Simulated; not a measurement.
# Charge state +3 of Hf_i (6-fold void) in HfO2 (P2_1/c)

How does the lattice of HfO2 (P2_1/c) respond to Hf_i (6-fold void) at charge +3, and which states lie at the filling edge? The model is a cell of 96 host atoms with 1 Hf put in.

Main program and level: unnamed code; plane-wave PAW DFT, r2SCAN; relaxation and single points of a defect supercell at fixed charge in a uniform background.

### 1. The starting structure

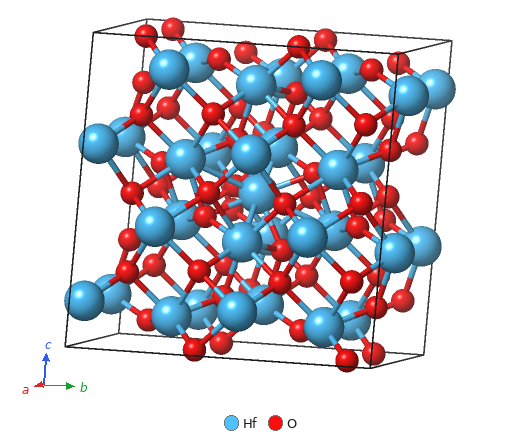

Start, viewed slightly off an axis; hafnium blue, oxygen red. Bonds to atoms that aren't drawn are left out.

The cell holds 97 atoms: 33 Hf and 64 O. Cell: a = 10.229 Å, b = 10.363 Å, c = 10.593 Å, α = 90.0°, β = 99.5°, γ = 90.0°. It derives from HfO2 (space group P2_1/c). Nearest the centre at fractional (0.460, 0.238, 0.001): Hf97 at 0.00 Å, O57 at 1.99 Å, Hf3 at 1.99 Å, O10 at 2.02 Å, O72 at 2.02 Å, O23 at 2.09 Å, O7 at 2.22 Å, Hf61 at 2.59 Å. The cell carries charge +3.

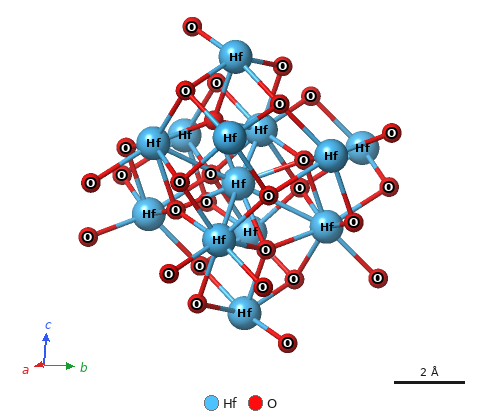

The atoms within 5 Å of the centre.

Known beforehand: the electronic dielectric constant, principal values (4.69, 5.07, 5.10), and the static one, principal values (14.94, 18.84, 20.97), from a response run on this crystal (DFPT, PBEsol) at that run's own cell.

The cell's shortest repeat is 10.2 Å.

Spin is on, and the cell's moment is fixed at 1 μB.

### 2. Geometry, r2SCAN

Each atom starts 0.05 Å or so off its site in a random direction. Forces are taken at one point at (¼, ¼, ¼). The cell holds 3 electrons fewer than the neutral one, with a uniform background that keeps it neutral on the whole. The electron count is odd, so at least one spin is unpaired; this run locks the moment at 1 μB.

File qp3_M1.relax/input.yaml:

```yaml
crystal:
  lattice:
    - [5.1147261, 0.0, 0.00439019]
    - [0.0, 5.18131446, 0.0]
    - [-0.87521973, 0.0, 5.22383692]
  atoms:
    - { symbol: Hf, position: [0.27617736, 0.45817268, 0.70826145] }
    - { symbol: Hf, position: [0.72382264, 0.95817268, 0.79173855] }
    - { symbol: Hf, position: [0.72382264, 0.54182732, 0.29173855] }
    - { symbol: Hf, position: [0.27617736, 0.04182732, 0.20826145] }
    - { symbol: O, position: [0.44799702, 0.74237159, 0.97842199] }
    - { symbol: O, position: [0.55200298, 0.24237159, 0.52157801] }
    - { symbol: O, position: [0.55200298, 0.25762841, 0.02157801] }
    - { symbol: O, position: [0.44799702, 0.75762841, 0.47842199] }
    - { symbol: O, position: [0.06994267, 0.3334755, 0.34426316] }
    - { symbol: O, position: [0.93005733, 0.8334755, 0.15573684] }
    - { symbol: O, position: [0.93005733, 0.6665245, 0.65573684] }
    - { symbol: O, position: [0.06994267, 0.1665245, 0.84426316] }
  supercell: [2, 2, 2]
  defects:
    - { interstitial: { symbol: Hf, position: [0.460359, 0.238119, 0.001468] } }
total_charge: 3
basis:
  ecutwfc: 500
  xc_grid: 2
hamiltonian:
  xc: r2scan
  pseudopotentials: { kind: paw, paw: { folder: soft_1 } }
kpoints:
  mp_grid: { grid: [1, 1, 1], shift: [0.25, 0.25, 0.25] }
magnetization:
  spin_polarized: true
  initial_magnetization: 1
  spin_locking: { lock_magnetization: hard }
scf:
  occupations: { method: fixed }
  max_iter: 80
output:
  forces: true
  charged_corrections:
    epsilon: [[5.04, 0.0, 0.14], [0.0, 5.07, 0.0], [0.14, 0.0, 4.75]]
    static_epsilon: [[20.65, 0.0, 1.35], [0.0, 18.84, 0.0], [1.35, 0.0, 15.26]]
relax:
  f_tol: 0.02
  max_steps: 80
  random_displacement: { amplitude: 0.05, seed: 6163 }
checkpoint:
  write: "../qp3_M1.relax.run"
  compress: false
  write_wavefunctions: true
  write_every: 100000
```

The run is started by

```
$ dft run input.yaml --threads 5 --pin off --max-ram 37683MiB --backend cuda --events-out ev --progress --plain --runs-dir out
```

Numbers of over 12 decimals in the logs are rounded to 6 here.

What it wrote:

```text
[... repeated set-up lines and file paths are left out, and long positions are rounded to six places ...]
Warning: This run holds its total moment fixed (magnetization.spin_locking.lock_magnetization: hard) and mixes its density by anderson or broyden (scf.mixing.algorithm, typed or taken by auto). [...]
Engine: dft, x86_64-unknown-linux-gnu
Pseudopotentials: kind: paw
Pseudopotential: Hf, paw, valence charge 26, recommended cutoff 500 eV (meta_gga), soft_1/Hf.paw
Pseudopotential: O, paw, valence charge 6, recommended cutoff 500 eV (meta_gga), soft_1/O.paw
Functional definition: r2SCAN
  parameter k0 = 0.174
  parameter k1 = 0.065
  parameter a1 = 4.9479
  exchange = r2scan_x(k0 = k0, k1 = k1, a1 = a1)
  correlation = r2scan_c
device memory: the entry about to start is reckoned to put 11.5 GiB on a device that reports 78.6 GiB free
GPU FFT provider: cuFFT
GPU libraries: cuBLAS 13.8.2, cuFFT 12.4.0, cuSOLVER 12.3.4
Crystal: 97 atoms, lattice volume = 1107.655 Å³
Basis set: ecut = 500 eV, 28081 PW (Γ), exchange–correlation on 150×160×160 points (8 copies of the dense FFT grid, shifted against one another)
Bands: 744, of which v1, the nominal top of the filled ones, is band 620 counted from 1 (619 counted from 0)
Symmetry: 1 space group operations
k-points: 1
Non-local potential: Hf, projectors of the file, l = 0: 3, l = 1: 2, l = 2: 2, l = 3: 3
Non-local potential: O, projectors of the file, l = 0: 2, l = 1: 2, l = 2: 1
PAW form: soft (Blöchl's): semilocal exchange-correlation on the pseudo side does not see the compensation charge
PAW frozen core: Hf, regenerated for the run's functional (the file was generated under x = pbe(κ = 0.804, μ = 0.219515), c = pbe(β = 0.066725))
PAW frozen core: O, regenerated for the run's functional (the file was generated under x = pbe(κ = 0.804, μ = 0.219515), c = pbe(β = 0.066725))
PAW one-centre angular grid: Hf, 974 points (default); XC on 224 Gauss nodes
PAW one-centre angular grid: O, 302 points (default); XC on 160 Gauss nodes
Initial density: superposition of atomic densities (chi_scale 0.1, normalization cell, long waves kept (reshape's long-wave potential 0.58 eV rms))
Starting moments: Σ|m| = 1 μB on 97 of 97 sites
Initial wavefunctions: pseudopotential atomic-orbital guess
GPU buffer pool allocated for 480000 grid points (all kernels)
GPU transforms: local potential: pruned to the plane-wave sphere, on 75×75×80; band sums: pruned to the plane-wave sphere, on 75×80×80
Functional: x = r2scan, c = r2scan; τ floored in thin density (d = 2e-4 eV/Å³)
SCF iter   1: F=—  HF=-555873.499271 eV  |F-HF|=—  |Δ(HF+E_count)|=         —  Δρ=6.33e-2 (↑6.15e-2 ↓6.33e-2)  dr2=3.90e2  dr2_τ=3.40e0  dr2_m=5.72e-2  M=1.000 μB ∫|m|=1.073 μB  β_m=1.20  ethr=3.10e-3  ⟨swp⟩=4.0  Hψ=6394  notcnv=0  defer=242
preconditioner: auto → Resta (q_TF=auto, 2.780 Å⁻¹)  ε∞=4.6  [insulator: Δε(μ)=0.049 eV  Ē_g=20.140 eV  n_scr=414 (ndim 8)  ℏωp=38.1 eV  f_vac=0.010  ε∞_Penn≈4.6]
spin=Collinear: Resta preconditioning applied to the charge; magnetization (m = ρ↑ − ρ↓) channel mixes plain (no charge-response kernel on spin).
SCF iter   2: F=—  HF=-555839.549374 eV  |F-HF|=—  |Δ(HF+E_count)|=    3.39e1  Δρ=3.56e-2 (↑3.47e-2 ↓3.56e-2)  dr2=4.96e1  dr2_τ=2.55e0  dr2_m=1.78e-1  M=1.000 μB ∫|m|=1.296 μB  β_m=1.20  ethr=3.10e-3  ⟨swp⟩=5.0  Hψ=3285  notcnv=0  defer=245  κ⁻¹=1.0e0(r=1)
SCF iter   3: F=—  HF=-555836.932720 eV  |F-HF|=—  |Δ(HF+E_count)|=    2.62e0  Δρ=2.54e-2 (↑2.54e-2 ↓2.54e-2)  dr2=2.68e1  dr2_τ=3.04e-1  dr2_m=3.60e-3  M=1.000 μB ∫|m|=1.184 μB  β_m=1.20  ethr=3.10e-3  ⟨swp⟩=3.0  Hψ=2510  notcnv=0  defer=244  κ⁻¹=1.5e-2(r=2)
SCF iter   4: F=—  HF=-555833.228299 eV  |F-HF|=—  |Δ(HF+E_count)|=    3.70e0  Δρ=1.04e-2 (↑1.04e-2 ↓1.03e-2)  dr2=4.56e0  dr2_τ=6.29e-2  dr2_m=7.29e-3  M=1.000 μB ∫|m|=1.113 μB  β_m=1.20  ethr=2.16e-3  ⟨swp⟩=3.5  Hψ=2587  notcnv=0  defer=245  κ⁻¹=4.3e-3(r=3)
SCF iter   5: F=—  HF=-555832.958849 eV  |F-HF|=—  |Δ(HF+E_count)|=   2.69e-1  Δρ=5.71e-3 (↑5.49e-3 ↓5.71e-3)  dr2=1.01e0  dr2_τ=1.85e-2  dr2_m=1.64e-3  M=1.000 μB ∫|m|=1.098 μB  β_m=1.20  ethr=3.68e-4  ⟨swp⟩=4.0  Hψ=2905  notcnv=0  defer=245  κ⁻¹=1.0e-3(r=4)
SCF iter   6: F=—  HF=-555833.191678 eV  |F-HF|=—  |Δ(HF+E_count)|=   2.33e-1  Δρ=3.05e-3 (↑3.05e-3 ↓3.01e-3)  dr2=3.27e-1  dr2_τ=4.14e-3  dr2_m=7.22e-4  M=1.000 μB ∫|m|=1.095 μB  β_m=1.20  ethr=8.12e-5  ⟨swp⟩=3.0  Hψ=2494  notcnv=0  defer=245  κ⁻¹=1.5e-4(r=5)
SCF iter   7: F=—  HF=-555833.285671 eV  |F-HF|=—  |Δ(HF+E_count)|=   9.40e-2  Δρ=1.83e-3 (↑1.81e-3 ↓1.83e-3)  dr2=1.01e-1  dr2_τ=1.93e-3  dr2_m=8.85e-4  M=1.000 μB ∫|m|=1.090 μB  β_m=1.20  ethr=2.64e-5  ⟨swp⟩=3.0  Hψ=2493  notcnv=0  defer=245  κ⁻¹=7.5e-5(r=6)
SCF iter   8: F=—  HF=-555833.276456 eV  |F-HF|=—  |Δ(HF+E_count)|=   9.21e-3  Δρ=4.75e-4 (↑4.75e-4 ↓4.59e-4)  dr2=8.09e-3  dr2_τ=1.30e-4  dr2_m=3.34e-5  M=1.000 μB ∫|m|=1.090 μB  β_m=1.20  ethr=8.14e-6  ⟨swp⟩=4.5  Hψ=2498  notcnv=0  defer=245  κ⁻¹=1.1e-5(r=7)
SCF iter   9: F=—  HF=-555833.267477 eV  |F-HF|=—  |Δ(HF+E_count)|=   8.98e-3  Δρ=3.81e-4 (↑3.74e-4 ↓3.81e-4)  dr2=3.50e-3  dr2_τ=1.43e-4  dr2_m=6.39e-6  M=1.000 μB ∫|m|=1.089 μB  β_m=1.20  ethr=6.53e-7  ⟨swp⟩=3.0  Hψ=2733  notcnv=0  defer=245  κ⁻¹=2.3e-6(r=8)
SCF iter  10: F=—  HF=-555833.273360 eV  |F-HF|=—  |Δ(HF+E_count)|=   5.88e-3  Δρ=2.22e-4 (↑2.22e-4 ↓2.20e-4)  dr2=1.30e-3  dr2_τ=2.86e-5  dr2_m=4.70e-6  M=1.000 μB ∫|m|=1.089 μB  β_m=1.20  ethr=2.82e-7  ⟨swp⟩=2.0  Hψ=2491  notcnv=0  defer=245  κ⁻¹=1.5e-5(r=8)
SCF iter  11: F=—  HF=-555833.275061 eV  |F-HF|=—  |Δ(HF+E_count)|=   1.70e-3  Δρ=1.06e-4 (↑1.06e-4 ↓1.05e-4)  dr2=2.98e-4  dr2_τ=4.84e-6  dr2_m=1.75e-6  M=1.000 μB ∫|m|=1.088 μB  β_m=1.20  ethr=1.05e-7  ⟨swp⟩=2.5  Hψ=2492  notcnv=0  defer=245  κ⁻¹=6.6e-6(r=8)
SCF iter  12: F=—  HF=-555833.275105 eV  |F-HF|=—  |Δ(HF+E_count)|=   4.41e-5  Δρ=4.77e-5 (↑4.72e-5 ↓4.77e-5)  dr2=6.16e-5  dr2_τ=1.01e-6  dr2_m=1.03e-7  M=1.000 μB ∫|m|=1.088 μB  β_m=1.20  ethr=2.40e-8  ⟨swp⟩=2.0  Hψ=2487  notcnv=0  defer=245  κ⁻¹=5.6e-6(r=8)
SCF iter  13: F=—  HF=-555833.275140 eV  |F-HF|=—  |Δ(HF+E_count)|=   3.45e-5  Δρ=1.79e-5 (↑1.59e-5 ↓1.79e-5)  dr2=7.50e-6  dr2_τ=2.02e-7  dr2_m=1.39e-7  M=1.000 μB ∫|m|=1.088 μB  β_m=1.20  ethr=8.07e-10  ⟨swp⟩=5.0  Hψ=7963  notcnv=0  κ⁻¹=8.9e-6(r=8)
SCF iter  14: F=-555833.275159 eV  HF=-555833.275153 eV  |F-HF|=5.26e-6  |Δ(HF+E_count)|=   1.36e-5  Δρ=1.17e-5 (↑1.17e-5 ↓1.15e-5)  dr2=2.73e-6  dr2_τ=8.00e-8  dr2_m=1.52e-8  M=1.000 μB ∫|m|=1.088 μB  ethr=6.05e-10  ⟨swp⟩=6.0  Hψ=5842  notcnv=0
SCF 1 converged in 14 iterations: F = -555833.275159 eV  dr2 = 2.73e-6
[...]
SCF iter   4: F=—  HF=-555847.760828 eV  |F-HF|=—  |Δ(HF+E_count)|=   7.05e-3  Δρ=5.58e-5 (↑5.58e-5 ↓5.58e-5)  dr2=5.28e-5  dr2_τ=1.06e-6  dr2_m=9.24e-9  M=1.000 μB ∫|m|=1.091 μB  β_m=1.20  ethr=2.44e-8  ⟨swp⟩=2.0  Hψ=2489  notcnv=0  defer=245  κ⁻¹=9.0e-4(r=3)
SCF iter   5: F=—  HF=-555847.768198 eV  |F-HF|=—  |Δ(HF+E_count)|=   7.37e-3  Δρ=2.48e-5 (↑2.48e-5 ↓2.48e-5)  dr2=1.31e-5  dr2_τ=2.28e-7  dr2_m=2.00e-8  M=1.000 μB ∫|m|=1.091 μB  β_m=1.20  ethr=4.27e-9  ⟨swp⟩=2.0  Hψ=2413  notcnv=0  defer=240  κ⁻¹=3.4e-4(r=4)
SCF iter   6: F=—  HF=-555847.768199 eV  |F-HF|=—  |Δ(HF+E_count)|=   1.48e-6  Δρ=6.32e-6 (↑6.18e-6 ↓6.32e-6)  dr2=1.36e-6  dr2_τ=2.14e-8  dr2_m=6.25e-9  M=1.000 μB ∫|m|=1.091 μB  β_m=1.20  ethr=1.05e-9  ⟨swp⟩=2.0  Hψ=2478  notcnv=0  defer=240  κ⁻¹=1.1e-4(r=5)
SCF iter   7: F=—  HF=-555847.768199 eV  |F-HF|=—  |Δ(HF+E_count)|=   2.37e-7  Δρ=4.62e-6 (↑4.61e-6 ↓4.62e-6)  dr2=3.63e-7  dr2_τ=7.56e-9  dr2_m=1.02e-9  M=1.000 μB ∫|m|=1.091 μB  β_m=1.20  ethr=1.10e-10  ⟨swp⟩=2.0  Hψ=2485  notcnv=0  defer=240  κ⁻¹=1.1e-5(r=6)
SCF iter   8: F=—  HF=-555847.768200 eV  |F-HF|=—  |Δ(HF+E_count)|=   3.88e-7  Δρ=3.14e-6 (↑3.14e-6 ↓3.11e-6)  dr2=1.48e-7  dr2_τ=3.03e-9  dr2_m=4.99e-10  M=1.000 μB ∫|m|=1.091 μB  β_m=1.20  ethr=8.07e-12  ⟨swp⟩=4.0  Hψ=4726  notcnv=0  κ⁻¹=4.6e-6(r=7)
SCF iter   9: F=-555847.768200 eV  HF=-555847.768200 eV  |F-HF|=1.72e-8  |Δ(HF+E_count)|=   1.32e-7  Δρ=5.96e-7 (↑5.89e-7 ↓5.96e-7)  dr2=8.10e-9  dr2_τ=2.59e-10  dr2_m=8.96e-11  M=1.000 μB ∫|m|=1.091 μB  ethr=8.07e-12  ⟨swp⟩=4.0  Hψ=5111  notcnv=0
SCF 8 converged in 9 iterations: F = -555847.768200 eV  dr2 = 8.10e-9
relax step   8: F+E_penalty+E_count = -555847.76819989 eV  Δ(F+E_penalty+E_count) = -9.056e-4 eV  max|allowed force component| = 1.966e-2 eV/Å  Δτ_max = 0.0072 Å  (9 SCF iters, accepted)
NSCF: frozen V_eff on 1 k-points
the band table was solved once a step of the walk had ended and its energy, with any forces and stress, was formed, with the checks that follow a solve (6229 applications of the Hamiltonian). They found nothing against the state; [...]
iter 1 solved again at ethr=1.00e-12 eV; its pass at ethr=3.10e-3 eV (dr2=8.20e-9 eV) is discarded
SCF iter   1: F=—  HF=-555847.768200 eV  |F-HF|=—  |Δ(HF+E_count)|=         —  Δρ=5.96e-7 (↑5.89e-7 ↓5.96e-7)  dr2=8.10e-9  dr2_τ=2.59e-10  dr2_m=8.94e-11  M=1.000 μB ∫|m|=1.091 μB  β_m=1.20  ethr=1.00e-12  ⟨swp⟩=2.0  Hψ=5369  notcnv=0
SCF iter   2: F=-555847.768200 eV  HF=-555847.768200 eV  |F-HF|=1.11e-8  |Δ(HF+E_count)|=   1.01e-8  Δρ=4.84e-7 (↑4.84e-7 ↓4.83e-7)  dr2=5.99e-9  dr2_τ=1.55e-10  dr2_m=2.15e-12  M=1.000 μB ∫|m|=1.091 μB  ethr=1.00e-12  ⟨swp⟩=3.0  Hψ=3874  notcnv=0
SCF 9 converged in 2 iterations: F = -555847.768200 eV  dr2 = 5.99e-9
NSCF: frozen V_eff on 1 k-points
the band table was solved once a step of the walk had ended and its energy, with any forces and stress, was formed, with the checks that follow a solve (4611 applications of the Hamiltonian). They found nothing against the state; [...]
SCF converged after 2 iterations
Stability not checked: this state was not tested for a lower state beside it, because the mixer in use, unlike msr1, does not test its closes by its own steps (another_mixer; see scf.mixing.algorithm and scf.lower_state_search)
Magnetization: 1.0000 μB (620.0000 up, 619.0000 down)
Absolute magnetization: 1.1067 μB (∫|ρ↑−ρ↓|, with the PAW one-centre terms)
Spin contamination: 0.0026 ħ² per cell (⟨S²⟩ above its minimum at these occupations)
Per-site moments (μB) at R_I (Å): [(0.000517393, 0.825485), (0.000340862, 0.840131), (0.129139, 0.826288), [... 94 left out ...]
Free energy (F): -555847.768200 eV
Harris-Foulkes:  -555847.768200 eV  (|F-HF|=1.11e-8)
Internal energy: -555847.768200 eV  (E = F + TS)
E sigma→0 (E₀):  -555847.768200 eV
Fermi energy:    15.938008 (↑ 15.938008, ↓ 12.854568) eV
--- Per-component energies (eV) ---
  E_band       = -1866.246902
  E_kinetic    = 24249.224610
  E_local      = -242199.115107  (includes V_loc(G=0)·N_el)
  E_nonlocal   = 5324.562289
  E_hartree    = 115406.095676
  E_xc         = -12863.585655
  E_vxc        = -15797.647461  (∫ρ·V_xc dr)
  E_paw        = -265420.477732  (= ΣΔE_a)
  E_vpaw       = -5127.439584  (= ΣTr[D̂ρ^β])
  E_aug_tail   = 0.020149  (compensation charges beyond the density's cutoff)
  E_vtau       = 871.958045  (kinetic-family band-sum trace: ∫τ·v_τ [+ j·A + Jᵃ·Aᵃ] dr)
  E_ewald      = -180353.059483
  E_core_change = 8.567054  (= ΣΔE_core)
  E_smearing   = -0.000000  (= −TS)
  E_closure    = 0.000000  (closes the sum)
  E_deformation_potential = 68.114604  (in the stress; not in F)
  Σ components = -555847.768200   (vs F -555847.768200, Δ=0.00e0)
--- Forces (eV/Å), atoms counted from 1 ---
  atom   1  Hf     0.00688265     0.00337877    -0.01168765
  atom   2  Hf    -0.00067377    -0.00649800    -0.01245762
  atom   3  Hf     0.01947652    -0.00256418     0.00707800
  [... 3 atoms left out ...]
  atom   7  O     -0.00492840    -0.01189441    -0.00173891
  [... 2 atoms left out ...]
  atom  10  O      0.00178511     0.00405060    -0.00064257
  [... 3 atoms left out ...]
  atom  14  Hf    -0.00228733     0.00088513     0.00756780
  [... 2 atoms left out ...]
  atom  17  O      0.00779170    -0.00667608    -0.00577768
  [... 5 atoms left out ...]
  atom  23  O      0.00886745    -0.00524237    -0.00213166
  [... 33 atoms left out ...]
  atom  57  O     -0.00813935     0.00601202     0.00570928
  [... 3 atoms left out ...]
  atom  61  Hf    -0.01521394     0.00526851     0.00855739
  [... 10 atoms left out ...]
  atom  72  O      0.00818380     0.00449763    -0.00286986
  [... 24 atoms left out ...]
  atom  97  Hf    -0.00783405     0.01053967    -0.01513049
  max |Σ_I F_I| component: 8.51e-4 eV/Å
--- Charged-cell corrections in eV (Makov–Payne, q = +3.000 e, ε = [[20.650, 0.000, 1.350], [0.000, 18.840, 0.000], [1.350, 0.000, 15.260]]) ---
  F (periodic)     = -555847.768200  (uncorrected; the corrections below are reported, never added to it)
  E_corr1          = +0.976620  (monopole, q²α_M/2ε̄L, of the cell on which ε is isotropic)
  F Makov-Payne    = -555846.791580  (F + E_corr1; no measured alignment; for a localised charge, not one spread in a band: unchecked)
  no potential alignment in this run, which stands beside a crystal: run the host's input off dft write-host-input, and read the two finished runs by dft place-levels (neither reads a slab, a wire or a sheet, whose cell leaves a vacuum)
--- Band table (eV) ---
  k-point 0 ↑: bands = ["-49.1508", "-49.0570", "-49.0016", "-48.9906", [... 736 left out ...] "22.2730", "22.3217", "22.3546", "22.4100"]
  k-point 0 ↓: bands = ["-49.1478", "-49.0540", "-49.0002", "-48.9778", [... 736 left out ...] "22.2830", "22.3350", "22.3859", "22.4290"]
--- Relaxed structure (8 steps of the walk, 8 accepted, 0 SCFs on fresh bases) ---
  F+E_penalty+E_count = -555847.76819989 eV   max|allowed force component| = 1.966e-2 eV/Å
  atoms:
    - { symbol: Hf, position: [0.129305, 0.230244, 0.365460] }
    - { symbol: Hf, position: [0.359540, 0.486246, 0.403759] }
    - { symbol: Hf, position: [0.344079, 0.271609, 0.183894] }
    [... 3 atoms left out ...]
    - { symbol: O, position: [0.281160, 0.118921, 0.026398] }
    [... 2 atoms left out ...]
    - { symbol: O, position: [0.468079, 0.408979, 0.072255] }
    [... 3 atoms left out ...]
    - { symbol: Hf, position: [0.359008, 0.497135, 0.893125] }
    [... 2 atoms left out ...]
    - { symbol: O, position: [0.237172, 0.359390, 0.992589] }
    [... 5 atoms left out ...]
    - { symbol: O, position: [0.478676, 0.342754, 0.827583] }
    [... 33 atoms left out ...]
    - { symbol: O, position: [0.529380, 0.171343, 0.159534] }
    [... 3 atoms left out ...]
    - { symbol: Hf, position: [0.663497, 0.229922, 0.838633] }
    [... 10 atoms left out ...]
    - { symbol: O, position: [0.541884, 0.085039, 0.921009] }
    [... 24 atoms left out ...]
    - { symbol: Hf, position: [0.431892, 0.232326, -0.026827] }
```

Elapsed: 28 s, on 1 × NVIDIA H100 80GB HBM3 with 5 threads of AMD EPYC 7R13 (Zen 3), shared host; peak memory 4.3 GiB; 55 s of CPU time.

Relaxation path:

```
step  energy less that of the first step (eV)  largest force component (eV/Å)
   1                                   0.0000                         25.3884
   2                                  -8.7601                          9.4171
   3                                 -13.4019                          3.0122
   4                                 -14.3565                          0.6346
   5                                 -14.4689                          0.2395
   6                                 -14.4857                          0.2146
   7                                 -14.4921                          0.0439
   8                                 -14.4930                          0.0197
```

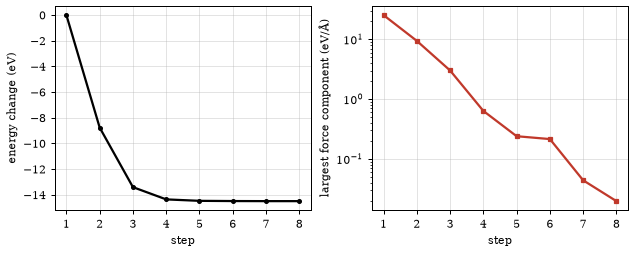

Energy and largest force along the relaxation.

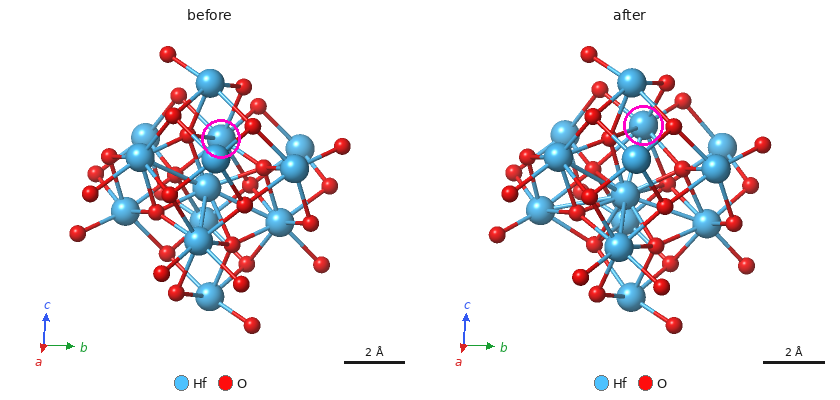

Before and after: the atoms that start within 5 Å of the centre. Hf3, which moves most, is ringed if it is among them.

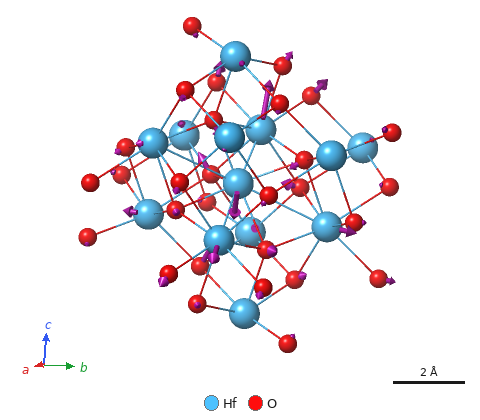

Displacements in the relaxation from the typed sites near the centre, exaggerated, the mean shift taken out; the longest in the cell stands for 0.47 Å.

The atoms that moved most (Å, from the sites as typed, ahead of the random displacement, the mean shift of all atoms taken out):

```
atom      dx      dy      dz  length
 Hf3  -0.253   0.006   0.397   0.471
 O18   0.197   0.210   0.359   0.460
Hf97  -0.246  -0.062  -0.296   0.390
Hf61   0.283   0.007  -0.162   0.326
  O8  -0.153   0.096   0.130   0.223
  O7   0.021  -0.104   0.163   0.195
Hf14  -0.029   0.185  -0.029   0.190
  O6  -0.103   0.008   0.158   0.189
```

The largest force component ends at 0.0197 eV/Å, within the tolerance of 0.02 eV/Å. The energy fell by 14.49 eV, counted from the randomly displaced start.

Neighbours of Hf97 at the end:

```
atom  distance (Å)
 O72         2.026
 O23         2.040
  O7         2.089
 O10         2.112
 O57         2.155
 O18         2.323
 O17         2.425
 Hf3         2.572
```

[end of part 1 of 2]

[Logs are printed without paths, hosts, clocks, repeated set-up lines and the standing remarks that a program may print on its own settings, such as how far it seeks lower states.]

[Hosts, paths, dates, database ids (printed as entryN), source tags and the programs' standing remarks are cut or masked in the printed files.]

[A defect's name tells the site on which it was built; relaxed atoms can leave that site.]

[For some hosts the program warned that the k-mesh of the response run may be too coarse for force constants and the static dielectric constant; such warnings are not shown here.]
